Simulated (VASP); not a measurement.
# ZnO (P6_3mc) under biaxial strain in the (0001) plane, part 2 of 2

How do the elastic response and the band edges of ZnO follow biaxial strain in the (0001) plane?

VASP 6.6.1, plane waves and PAW; the level of theory is named at each step.

So far: The starting structure; Relax the crystal, LDA; Strain along the normal, LDA; Band edges, HSE06.

### 4. Band edges, HSE06 (continued)

Level of this step: HSE06; plane waves and PAW (Zn, O) (VASP).

From OUTCAR (step 4):

```text
  LATTYP: Found a hexagonal cell.
 ALAT       =     3.1298928160
 C/A-ratio  =     1.6836542683

 Subroutine GETGRP returns: Found 12 space group operations
 (whereof  6 operations were pure point group operations)

The static configuration has the point symmetry C_3v.
 The point group associated with its full space group is C_6v.

 Found     14 irreducible k-points:

   k-points           NKPTS =     14   k-points in BZ     NKDIM =    108   number of bands    NBANDS=     23

   dimension x,y,z NGX =    28 NGY =   28 NGZ =   42
   dimension x,y,z NGXF=    56 NGYF=   56 NGZF=   84

   ENCUT  =  600.0 eV  44.10 Ry    6.64 a.u.   6.25  6.25 10.52*2*pi/ulx,y,z

   NELECT =      36.0000    total number of electrons

  exchange ACFDT corr.  =         0.00000000  see jH, gK, PRB 81, 115126

 E-fermi :   0.7324

 k-point     1 :       0.0000    0.0000    0.0000
  band No.  band energies     occupation
    ...
     14      -0.2918      2.00000
     15      -0.2918      2.00000
     16       0.4828      2.00000
     17       0.6208      2.00000
     18       0.6208      2.00000
     19       3.1850      0.00000
     20       8.3281      0.00000
     21      10.8011      0.00000
     22      16.3788      0.00000
     23      16.5100      0.00000

 k-point     2 :       0.1667    0.0000    0.0000
  band No.  band energies     occupation
    ...
     14      -1.3477      2.00000
     15      -0.6765      2.00000
     16      -0.5270      2.00000
     17       0.2718      2.00000
     18       0.4166      2.00000
     19       4.6298      0.00000
     20       9.4609      0.00000
     21      10.7492      0.00000
     22      14.1154      0.00000
     23      15.9831      0.00000

 POSITION                                       TOTAL-FORCE (eV/Angst)
 -----------------------------------------------------------------------------------
     -0.00000      1.80704      0.03775        -0.000000      0.000000     -0.009080
      1.56495      0.90352      2.67258         0.000000      0.000000     -0.009080
     -0.00000      1.80704      1.97526         0.000000      0.000000      0.009080
      1.56495      0.90352      4.61009         0.000000     -0.000000      0.009080
 -----------------------------------------------------------------------------------
    total drift:                                0.000001     -0.000002      0.000562

  FREE ENERGIE OF THE ION-ELECTRON SYSTEM (eV)
  ---------------------------------------------------
  free  energy   TOTEN  =       -22.6335436867 eV

  energy  without entropy=      -22.6335436867  energy(sigma->0) =      -22.63354369

[... 1 part as in an earlier step ...]

[... 7 further parts left out ...]
```

This run gave:

- energy(sigma→0) of the program: -22.6335 eV

### 5. All members

LASPH is off in runs at LDA and on in runs at HSE06.

Hybrid runs start from orbitals of a short LDA run, not shown.

Runs beyond LDA use the data sets made with LDA; this shifts their levels slightly, and their total energies have another zero.

The other members went through these steps as far as the tables show, with the same cutoff and, step by step, the same mesh; 40 runs are not shown. The session took 5.9 core hours (wall time by ranks) on a shared machine.

| in-plane strain (%) | strain along the normal (%) | in-plane stress, tension positive (GPa) | energy above the unstrained row (meV/atom) | gap on the mesh, LDA (eV) |
| --- | --- | --- | --- | --- |
| -2.000 | 2.067 | -4.735 | 7.215 | 0.771 |
| -1.000 | 1.059 | -2.357 | 1.939 | 0.786 |
| -0.500 | 0.554 | -1.138 | 0.554 | 0.793 |
| 0 | 0.020 | -0.031 | 0.000 | 0.800 |
| 0.500 | -0.497 | 1.131 | 0.277 | 0.805 |
| 1.000 | -1.030 | 2.259 | 1.374 | 0.810 |
| 2.000 | -2.111 | 4.472 | 5.923 | 0.817 |

Slopes at zero strain, from cubics through all rows: strain ratio -1.047, stress over strain 230 GPa. For (0001) the ratio is −2C₁₃/C₃₃.

Band edges at HSE06, counted from the valence-band top at Γ, with one row partly withheld:

| in-plane strain (%) | gap (eV) | conduction band at Γ (eV) | lowest conduction level on M–L (eV) | second valence level below the top (eV) | third valence level below the top (eV) |
| --- | --- | --- | --- | --- | --- |
| -2.000 | 2.564 | 2.564 | 7.380 | 0.000 | 0.138 |
| -1.000 | 2.579 | 2.579 | 7.415 | 0.000 | 0.109 |
| -0.500 | 2.584 | 2.584 | 7.429 | 0.000 | 0.098 |
| 0 | 2.589 | 2.589 | 7.440 | 0.000 | 0.091 |
| 0.500 | ? | ? | 7.449 | 0.000 | 0.085 |
| 1.000 | 2.594 | 2.594 | 7.456 | 0.000 | 0.081 |
| 2.000 | 2.595 | 2.595 | 7.466 | 0.000 | 0.079 |

Conduction masses, in electron masses:

| in-plane strain (%) | conduction mass at Γ, along the axis | conduction mass at Γ, across it |
| --- | --- | --- |
| -2.000 | 0.230 | 0.258 |
| -1.000 | 0.237 | 0.257 |
| -0.500 | 0.240 | 0.253 |
| 0 | 0.244 | 0.253 |
| 0.500 | 0.245 | 0.250 |
| 1.000 | 0.247 | 0.247 |
| 2.000 | 0.253 | 0.244 |

### 6. A fit to the known rows

The quantity to fit is the conduction level at Γ above the mean of the three top valence levels at HSE06: 2.610, 2.615, 2.617, 2.619, 2.621, 2.622 eV in the rows shown.

A least-squares parabola through the 6 rows shown, with e the strain in %: E = − 8.01e-4 e² + 0.002901 e + 2.619 (eV), r.m.s. residual 2.3e-4 eV.

At e = 0.5 this predicts 2.6203 eV.

### 7. Checking the prediction

The calculation gives 2.6206 eV, so the prediction is 0.0003 eV too low.

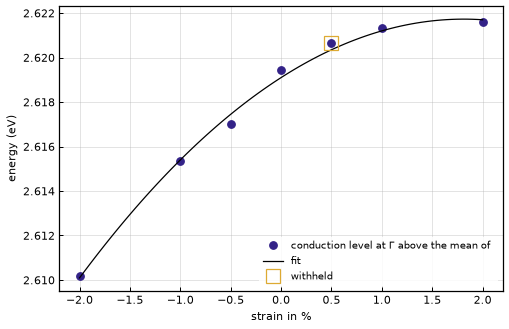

The rows, the fit and the withheld row.

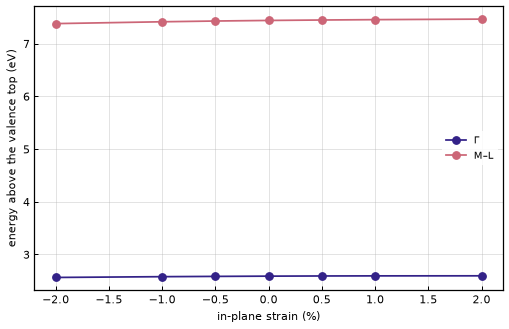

Conduction valleys at HSE06.

### 8. Results

```
ratio of normal to in-plane strain                                                                      : -1.047
biaxial modulus                                                                                         : 230 GPa
gap of the unstrained cell, HSE06                                                                       : 2.59 eV
slope at zero strain of the conduction level at Γ above the mean of the three top valence levels, HSE06 : 3 meV per %
error of the predicted row                                                                              : -0.3 meV
```

As a check, the curvature of the energy gives 233 GPa for the same modulus (energy per volume = M × strain²), 2 % from the slope of the stress. The energy also has a linear term worth 0.19 GPa that the stress column lacks, a mark of the finite basis. At HSE06 the lowest conduction valley is Γ throughout, and the gap runs between 2.56 and 2.59 eV. Hole masses are left out throughout, since the top bands are degenerate or cross in many series; of conduction masses, those of the Γ, L and (for Si and Ge under (001) strain) Δ valleys are kept where they change by under an eighth between rows. A measured gap of unstrained ZnO is 3.4 eV (arxiv:0805.4641, fundamental direct gap at Gamma, experimental literature value, temperature not given); the static gaps here belong to the lattice relaxed at LDA. HSE06 ran on a coarser mesh than the semilocal levels. Spin-orbit coupling is left out at HSE06, so the valence splittings there lack it. Temperature, zero-point motion and excitons are left out.

Wall times in the study that this comes from, which may hold more runs than are used here (VASP, ZnO, 4 atoms, cutoff 600 eV), on shared hosts:

| run | level | k-mesh | hardware | runs | wall time |
| --- | --- | --- | --- | --- | --- |
| cell relaxation | LDA | 11×11×6 | 16 MPI ranks of Intel Xeon 6975P-C (Granite Rapids) | 2 | 7 to 45 s each |
| relaxation of atoms | LDA | 11×11×6 | 4 MPI ranks of Intel Xeon 6975P-C (Granite Rapids) | 27 | 12 to 38 s each |
| SCF | LDA | 6×6×3 | 4 MPI ranks of Intel Xeon 6975P-C (Granite Rapids) | 7 | 3.6 to 5.4 s each |
| SCF and bands | HSE06 | 6×6×3 | 4 MPI ranks of Intel Xeon 6975P-C (Granite Rapids) | 7 | 8.3 to 13 min each |

[Lines on the potential files, build, host, timing and source positions are cut from VASP's logs without a mark.]

[Logs are printed without paths, hosts, clocks, repeated set-up lines and the standing remarks that a program may print on its own settings, such as how far it seeks lower states.]

[Hosts, paths, dates, database ids (printed as entryN), source tags and the programs' standing remarks are cut or masked in the printed files.]

[In band tables of VASP the shares of atoms and orbitals are scaled to a sum of 1 inside the atoms' spheres.]
